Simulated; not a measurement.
Si17F2: single-point calculation

Si17F2 (slab, 19 atoms in the cell), computed with DFT, PBE, dispersion d3bj, plane waves, PAW, no spin polarisation.

The structure derives from an entry of the Crystallography Open Database. Figures and captions count atoms from 1; the log counts them from 0 in places.

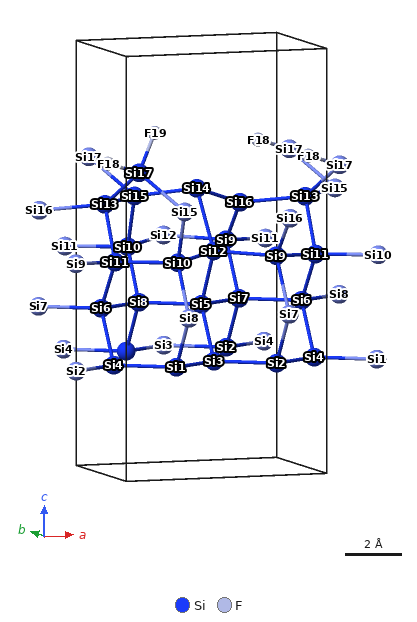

**Figure 1.** The structure as given in the input (ball-and-stick view of the cell of the calculation, with the vacuum cut short, seen slightly off an axis; neighbours outside the cell are drawn fainter; atoms are numbered from 1 in the order of the input). An atom can appear more than once, as a periodic image. Near neighbours in the periodic cell (some may lie outside the picture): Si has 3 Si at 2.32 to 2.46 Å; Si has 4 Si at 2.32 to 2.47 Å; Si has 2 F at 1.61 to 1.63 Å and 2 Si at 2.46 to 2.47 Å; F has 1 Si at 1.61 to 1.63 Å.

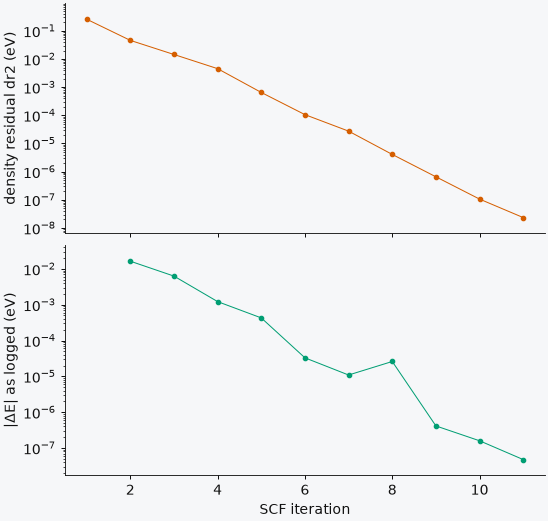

**Figure 2.** Convergence of the self-consistent field: density residual dr2 and size of the energy change against the SCF iteration. The residual falls at every step.

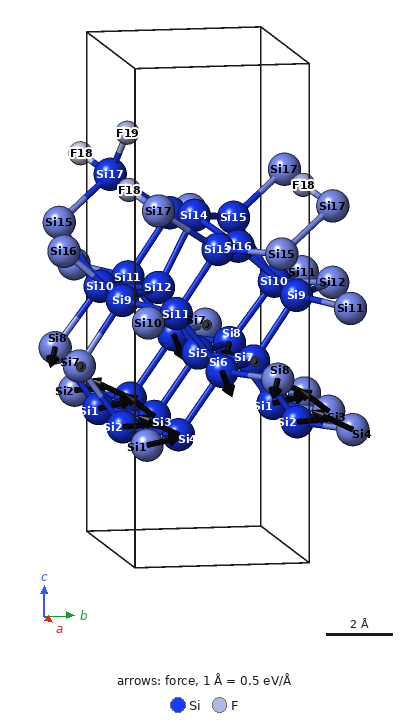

**Figure 3.** Forces on the atoms as black arrows (ball-and-stick view of the cell of the calculation, with the vacuum cut short, seen slightly off an axis; neighbours outside the cell are drawn fainter; atoms are numbered from 1 in the order of the input); the smallest are left out. The largest act on Si4 (0.73 eV/Å); Si3 (0.59 eV/Å); Si1 (0.54 eV/Å); Si2 (0.53 eV/Å), among others. The geometry is not a stationary point of this energy.

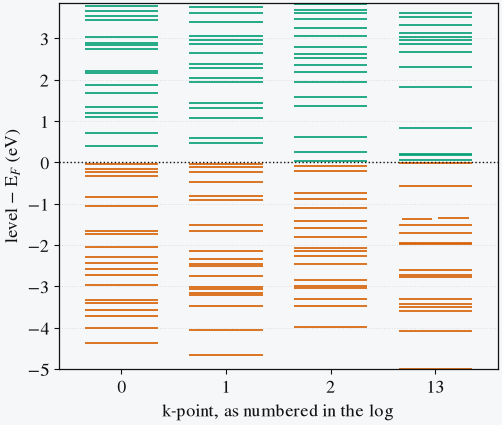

**Figure 4.** Kohn–Sham levels near the Fermi level (dotted) at the few k-points that the log prints; levels within 0.02 eV of each other stand side by side. The system is metallic on the full mesh.

The input and output of the run follow.

## Input file
```yaml
crystal:
  lattice:
    - [7.6671877225, 0.0, 0.0]
    - [0.0, 5.4215204312, 0.0]
    - [0.0, 0.0, 25.7416057671]
  atoms:
    - { symbol: Si, position: [0.25, 0.0, 0.3302047307] }
    - { symbol: Si, position: [0.75, 0.0, 0.3302047307] }
    - { symbol: Si, position: [0.5, 0.25, 0.3302047307] }
    - { symbol: Si, position: [0.0, 0.25, 0.3302047307] }
    - { symbol: Si, position: [0.5, 0.5, 0.4046677206] }
    - { symbol: Si, position: [0.0, 0.5, 0.4046677206] }
    - { symbol: Si, position: [0.75, 0.75, 0.4046677206] }
    - { symbol: Si, position: [0.25, 0.75, 0.4046677206] }
    - { symbol: Si, position: [0.7481836531, -0.0029503675, 0.4817626244] }
    - { symbol: Si, position: [0.2590017385, 0.0054513406, 0.4771734274] }
    - { symbol: Si, position: [0.0037044852, 0.2360240259, 0.4758241627] }
    - { symbol: Si, position: [0.5042391303, 0.272105161, 0.4849542722] }
    - { symbol: Si, position: [0.0118581097, 0.4737697741, 0.5516901093] }
    - { symbol: Si, position: [0.4740202259, 0.4858285172, 0.5687995531] }
    - { symbol: Si, position: [0.2357318285, 0.7773614109, 0.554177266] }
    - { symbol: Si, position: [0.733590446, 0.6664342623, 0.542085472] }
    - { symbol: Si, position: [0.0914920213, 1.1098267676, 0.6034971225] }
    - { symbol: F, position: [-0.0946080871, 0.9908714565, 0.6212915985] }
    - { symbol: F, position: [0.1864631584, 1.1812256691, 0.6571077876] }
basis:
  ecutwfc: 420
  ecutrho_ratio: 9
kpoints:
  mp_grid: { grid: [4, 6, 1] }
hamiltonian:
  xc: pbe
  dispersion: d3bj
scf:
  occupations: { method: gaussian, width: 0.05 }
output:
  forces: true
  eigenvalues: true
efield:
  axis: 3
  dipole_correction: true
  ramp_width: 0.04
```

Launched with:
```bash
dft run input.yaml --threads 4 --pin off --max-ram 10240MiB --backend cpu --events-out ev --progress --plain --runs-dir out
```

## What the program printed
```
Engine: dft, x86_64-unknown-linux-gnu
Pseudopotentials: kind: paw
Pseudopotential: Si, paw, valence charge 4, recommended cutoff 420 eV (normal), Si.paw
Pseudopotential: F, paw, valence charge 7, recommended cutoff 420 eV (normal), F.paw
Functional definition: PBE
  parameter kappa = 0.804
  parameter beta = 0.06672455060314922
  exchange = pbe_x(kappa = kappa, mu = beta*pi^2/3)
  correlation = pbe_c(beta = beta)
Crystal: 19 atoms, lattice volume = 1070.022 Å³
Basis set: ecut = 420 eV, 20905 PW (Γ), exchange–correlation on 160×120×540 points (8 copies of the dense FFT grid, shifted against one another)
Bands: 60, of which v1, the nominal top of the filled ones, is band 41 counted from 1 (40 counted from 0)
Symmetry: 1 space group operations
Space group: P1 (ITA 1), of the structure as read, at distance tolerance 1.0e-4 Å
k-points: 14 of 24 (time reversal used)
Non-local potential: Si, projectors of the file, l = 0: 2, l = 1: 2, l = 2: 2
Non-local potential: F, projectors of the file, l = 0: 2, l = 1: 2, l = 2: 1
PAW form: soft (Blöchl's): semilocal exchange-correlation on the pseudo side does not see the compensation charge
PAW one-centre angular grid: Si, 110 points (default); XC on 64 Gauss nodes
PAW one-centre angular grid: F, 110 points (default); XC on 64 Gauss nodes
Initial density: superposition of atomic densities (neutral atoms: chi_scale 0, normalization atom), corrected by the library's trained network
Initial wavefunctions: pseudopotential atomic-orbital guess
Functional: x = pbe(κ = 0.804, μ = 0.2195149727645171), c = pbe(β = 0.06672455060314922)
SCF iter   1: F=—  HF=-12424.413814 eV  |F-HF|=—  |Δ(HF+E_count)|=         —  Δρ=2.79e-3  dr2=2.60e-1  ethr=1.77e-3  p=-0.067 e·Å  D=-1.13e-2 V/Å  ΔV_dip=0.29 eV  dr2_dipole=4.55e-2  V_vac-E_F(+/−)=5.16/4.87 eV  ⟨swp⟩=7.9  Hψ=4669  notcnv=0  defer=69
efield: sawtooth ramp at fractional position 0.9737 (placed from the atoms, in the widest stretch of the axis that holds none; the zero of the levels goes with the place), width 0.0400; the density the first Hamiltonian is built on has a dipole p = -0.067 e·Å; the dipole correction subtracts the counter field D = -1.13e-2 V/Å, which shifts the + side's vacuum level by +0.29 eV against the − side's; the planar-averaged density in the ramp window peaks in size at 9.6e-7 e/Å³
preconditioner: auto → LDOS  [metal: Δε(μ)=0.027 eV  Ē_g=7.712 eV  σ=0.050 eV  W_gap=0.29  n_scr=108 (ndim 8)  ℏωp=10.0 eV  f_vac=0.581  D(μ)=8.96/eV (n_scr^D=30)  β→1.0]
SCF iter   2: F=—  HF=-12424.397458 eV  |F-HF|=—  |Δ(HF+E_count)|=   1.64e-2  Δρ=1.27e-3  dr2=4.60e-2  ethr=3.17e-4  p=-0.105 e·Å  D=-1.77e-2 V/Å  ΔV_dip=0.46 eV  dr2_dipole=1.40e-3  V_vac-E_F(+/−)=5.36/4.91 eV  ⟨swp⟩=4.0  Hψ=1649  notcnv=0  defer=173
SCF iter   3: F=—  HF=-12424.391168 eV  |F-HF|=—  |Δ(HF+E_count)|=   6.29e-3  Δρ=7.07e-4  dr2=1.45e-2  ethr=5.61e-5  p=-0.099 e·Å  D=-1.68e-2 V/Å  ΔV_dip=0.43 eV  dr2_dipole=2.55e-3  V_vac-E_F(+/−)=5.35/4.91 eV  ⟨swp⟩=2.1  Hψ=1211  notcnv=0  defer=173
SCF iter   4: F=—  HF=-12424.389944 eV  |F-HF|=—  |Δ(HF+E_count)|=   1.22e-3  Δρ=3.92e-4  dr2=4.55e-3  ethr=1.77e-5  p=-0.101 e·Å  D=-1.71e-2 V/Å  ΔV_dip=0.44 eV  dr2_dipole=8.40e-4  V_vac-E_F(+/−)=5.35/4.91 eV  ⟨swp⟩=2.7  Hψ=1413  notcnv=0  defer=173
SCF iter   5: F=—  HF=-12424.389516 eV  |F-HF|=—  |Δ(HF+E_count)|=   4.28e-4  Δρ=1.28e-4  dr2=6.50e-4  ethr=5.55e-6  p=-0.104 e·Å  D=-1.77e-2 V/Å  ΔV_dip=0.45 eV  dr2_dipole=1.20e-4  V_vac-E_F(+/−)=5.37/4.92 eV  ⟨swp⟩=2.2  Hψ=949  notcnv=0  defer=173
SCF iter   6: F=—  HF=-12424.389483 eV  |F-HF|=—  |Δ(HF+E_count)|=   3.29e-5  Δρ=5.93e-5  dr2=1.06e-4  ethr=7.93e-7  p=-0.105 e·Å  D=-1.78e-2 V/Å  ΔV_dip=0.46 eV  dr2_dipole=1.48e-5  V_vac-E_F(+/−)=5.37/4.91 eV  ⟨swp⟩=2.0  Hψ=1062  notcnv=0  defer=173
SCF iter   7: F=—  HF=-12424.389472 eV  |F-HF|=—  |Δ(HF+E_count)|=   1.09e-5  Δρ=2.60e-5  dr2=2.75e-5  ethr=1.29e-7  p=-0.105 e·Å  D=-1.78e-2 V/Å  ΔV_dip=0.46 eV  dr2_dipole=3.70e-6  V_vac-E_F(+/−)=5.37/4.91 eV  ⟨swp⟩=2.2  Hψ=1145  notcnv=0  defer=173
SCF iter   8: F=—  HF=-12424.389498 eV  |F-HF|=—  |Δ(HF+E_count)|=   2.60e-5  Δρ=1.16e-5  dr2=4.09e-6  ethr=3.35e-8  p=-0.105 e·Å  D=-1.78e-2 V/Å  ΔV_dip=0.46 eV  dr2_dipole=4.38e-7  V_vac-E_F(+/−)=5.37/4.91 eV  ⟨swp⟩=2.6  Hψ=1324  notcnv=0  defer=173
SCF iter   9: F=—  HF=-12424.389499 eV  |F-HF|=—  |Δ(HF+E_count)|=   4.13e-7  Δρ=4.99e-6  dr2=6.56e-7  ethr=4.99e-9  p=-0.106 e·Å  D=-1.78e-2 V/Å  ΔV_dip=0.46 eV  dr2_dipole=3.86e-8  V_vac-E_F(+/−)=5.37/4.91 eV  ⟨swp⟩=2.0  Hψ=1093  notcnv=0  defer=173
SCF iter  10: F=—  HF=-12424.389499 eV  |F-HF|=—  |Δ(HF+E_count)|=   1.59e-7  Δρ=2.13e-6  dr2=1.06e-7  ethr=8.00e-10  p=-0.106 e·Å  D=-1.79e-2 V/Å  ΔV_dip=0.46 eV  dr2_dipole=7.94e-9  V_vac-E_F(+/−)=5.37/4.91 eV  ⟨swp⟩=2.0  Hψ=1137  notcnv=0  defer=173
SCF iter  11: F=-12424.389499 eV  HF=-12424.389499 eV  |F-HF|=3.91e-9  |Δ(HF+E_count)|=   4.75e-8  Δρ=1.13e-6  dr2=2.34e-8  ethr=1.22e-10  p=-0.106 e·Å  D=-1.79e-2 V/Å  ΔV_dip=0.46 eV  dr2_dipole=1.98e-9  V_vac-E_F(+/−)=5.37/4.91 eV  ⟨swp⟩=19.9  Hψ=5715  notcnv=0
SCF 1 converged in 11 iterations: F = -12424.389499 eV  dr2 = 2.34e-8
  greatest PAW one-centre occupation: 0.933 electrons in one spin orbital (limit 2), on the F atom at site 18 (counted from 0), in its partial waves of l = 0
SCF converged after 11 iterations
Free energy (F): -12424.389499 eV
Harris-Foulkes:  -12424.389499 eV  (|F-HF|=3.91e-9)
Internal energy: -12424.375692 eV  (E = F + TS)
E sigma→0 (E₀):  -12424.382595 eV
Entropy (-TS):   -0.013807 eV (-0.727 meV/atom)
Fermi energy:    -1.336531 eV
Dipole field:    D = -0.017882 V/Å  (p = -0.105745 e·Å, saw-weighted, corrected)
Work function:   Φ+ = 5.3728 eV   Φ− = 4.9125 eV
Levels:          The Fermi level and band energies are counted from a zero that moves with the ramp; work functions are not
--- Per-component energies (eV) ---
  E_band       = -607.524045
  E_kinetic    = 1083.104232
  E_local      = -26673.886368  (includes V_loc(G=0)·N_el)
  E_nonlocal   = 585.535177
  E_hartree    = 12777.455548
  E_xc         = -1087.912610
  E_vxc        = -985.440585  (∫ρ·V_xc dr)
  E_paw        = -9115.227304  (= ΣΔE_a)
  E_vpaw       = -171.366614  (= ΣTr[D̂ρ^β])
  E_aug_tail   = 0.000004  (compensation charges beyond the density's cutoff)
  E_efield     = 0.000945  (sawtooth field / dipole correction)
  E_vefield    = -0.372444  (∫n·V_field dr)
  E_ewald      = 10011.055382
  E_disp       = -4.500698  (pairwise vdW)
  E_smearing   = -0.013807  (= −TS)
  E_closure    = -0.000000  (closes the sum)
  Σ components = -12424.389499   (vs F -12424.389499, Δ=0.00e0)
--- Forces (eV/Å), atoms counted from 1 ---
  atom   1  Si    -0.02070911     0.53485018     0.10132234
  atom   2  Si     0.01336420     0.53183210     0.02138755
  atom   3  Si     0.01335882    -0.46418695     0.36255069
  atom   4  Si     0.00015678    -0.65288377     0.31620048
  atom   5  Si     0.06651165    -0.09918981    -0.04050024
  atom   6  Si    -0.12206485     0.18254229    -0.42841240
  atom   7  Si    -0.15410883     0.09102750    -0.05260844
  atom   8  Si     0.20309590    -0.11573460    -0.28481804
  atom   9  Si    -0.00334153    -0.00198798    -0.00526843
  atom  10  Si     0.00353477    -0.00511127    -0.01014753
  atom  11  Si    -0.00166127    -0.00593353     0.00253015
  atom  12  Si    -0.00666809    -0.00513843    -0.00274784
  atom  13  Si     0.00479343     0.00265380     0.00110776
  atom  14  Si     0.01441678    -0.00624895     0.00609365
  atom  15  Si    -0.00651992     0.01075420     0.00549994
  atom  16  Si    -0.00884654     0.00340814    -0.00047658
  atom  17  Si     0.00105308    -0.01247883     0.00285063
  atom  18  F      0.00180978     0.00603487    -0.00200807
  atom  19  F      0.00181879     0.00579557     0.00745265
  max |Σ_I F_I| component: 8.27e-6 eV/Å
--- Band table (eV; the first three rows and the last of 14) ---
  k-point 0: bands = ["-26.7553", "-26.2779", "-13.0375", "-11.9548", "-11.1494", "-10.8719", "-10.6479", "-10.1595", "-9.6655", "-9.6428", "-9.3582", "-8.7925", "-8.6238", "-8.1904", "-8.1430", "-7.8321", "-7.6879", "-7.1970", "-7.0727", "-7.0420", "-6.9241", "-6.6220", "-5.7033", "-5.3312", "-5.0469", "-4.9028", "-4.7480", "-4.6558", "-4.3105", "-4.0551", "-3.9074", "-3.7693", "-3.6146", "-3.3727", "-3.0727", "-2.9957", "-2.3833", "-2.1656", "-1.6629", "-1.5781", "-1.4996", "-1.3632", "-0.9304", "-0.6214", "-0.2449", "-0.1426", "0.0015", "0.3434", "0.5313", "0.8316", "0.8682", "1.4114", "1.4936", "1.5628", "1.6959", "2.1118", "2.2054", "2.3294", "2.4466", "2.5609"]
  k-point 1: bands = ["-26.7551", "-26.2780", "-12.9199", "-11.8587", "-11.0859", "-10.8220", "-10.6239", "-10.3032", "-10.1464", "-9.6506", "-9.5571", "-8.6327", "-8.3233", "-8.2086", "-8.0109", "-7.8352", "-7.6245", "-7.4114", "-7.3457", "-7.2990", "-6.9431", "-6.6683", "-5.9862", "-5.3915", "-4.8160", "-4.5431", "-4.5034", "-4.3933", "-4.3387", "-4.0886", "-3.8381", "-3.7915", "-3.6623", "-3.4823", "-3.0037", "-2.8458", "-2.2409", "-2.1599", "-1.8061", "-1.5734", "-1.4450", "-1.3653", "-0.8695", "-0.7564", "-0.2557", "-0.0190", "0.0899", "0.6082", "0.7057", "0.9458", "1.0526", "1.3094", "1.5328", "1.6231", "1.7338", "2.0504", "2.2728", "2.4280", "2.5413", "2.8133"]
  k-point 2: bands = ["-26.7549", "-26.2780", "-12.5713", "-11.6009", "-11.2053", "-10.8963", "-10.6922", "-10.6271", "-10.4647", "-9.5908", "-9.4294", "-8.6595", "-8.3954", "-8.3324", "-8.1608", "-7.9131", "-7.8773", "-7.6405", "-7.3684", "-7.0743", "-6.9216", "-6.6778", "-6.4308", "-5.3201", "-4.8066", "-4.6287", "-4.3790", "-4.3211", "-4.1860", "-3.7989", "-3.6024", "-3.4723", "-3.3981", "-3.1303", "-2.9287", "-2.7500", "-2.4344", "-2.2228", "-2.0831", "-1.5380", "-1.4151", "-1.2912", "-1.0927", "-0.7284", "0.0378", "0.2393", "0.6122", "0.8460", "1.0128", "1.1899", "1.2962", "1.4450", "1.7174", "1.9044", "2.1296", "2.2762", "2.3594", "2.4903", "2.6531", "2.7769"]
  k-point 13: bands = ["-26.7547", "-26.2781", "-11.7659", "-11.5304", "-11.4229", "-11.2956", "-10.8476", "-10.7212", "-10.5143", "-10.3411", "-10.2648", "-8.6325", "-8.3881", "-7.9012", "-7.4382", "-7.3656", "-7.1723", "-7.0922", "-6.9407", "-6.6948", "-6.6704", "-6.5133", "-6.4038", "-6.3437", "-5.4039", "-4.9311", "-4.8235", "-4.7691", "-4.6515", "-4.1035", "-4.0569", "-3.9443", "-3.3017", "-3.2737", "-3.0524", "-2.8543", "-2.6971", "-2.6788", "-1.9024", "-1.3440", "-1.2866", "-1.1610", "-1.1326", "-0.4988", "0.4820", "0.9753", "1.3305", "1.5187", "1.6285", "1.7017", "1.7975", "1.9917", "2.1928", "2.2908", "2.5125", "2.5360", "2.6671", "2.9148", "3.0447", "3.1745"]
```

## Summary

```tsv
quantity	value
outcome	converged
electrons treated	82
free energy	−12424.3895 eV
Fermi energy	−1.337 eV
gap on the k-point mesh	none (metallic)
largest force (length of the vector)	0.725 eV/Å
hardware	4 threads of AMD EPYC (Zen 3), 32 GiB of memory available, shared host
wall time	29 s (CPU time 1.9 min)
peak memory	2.6 GiB
```

## Remarks

Settings chosen away from the usual ones: basis.ecutrho_ratio set to 9.
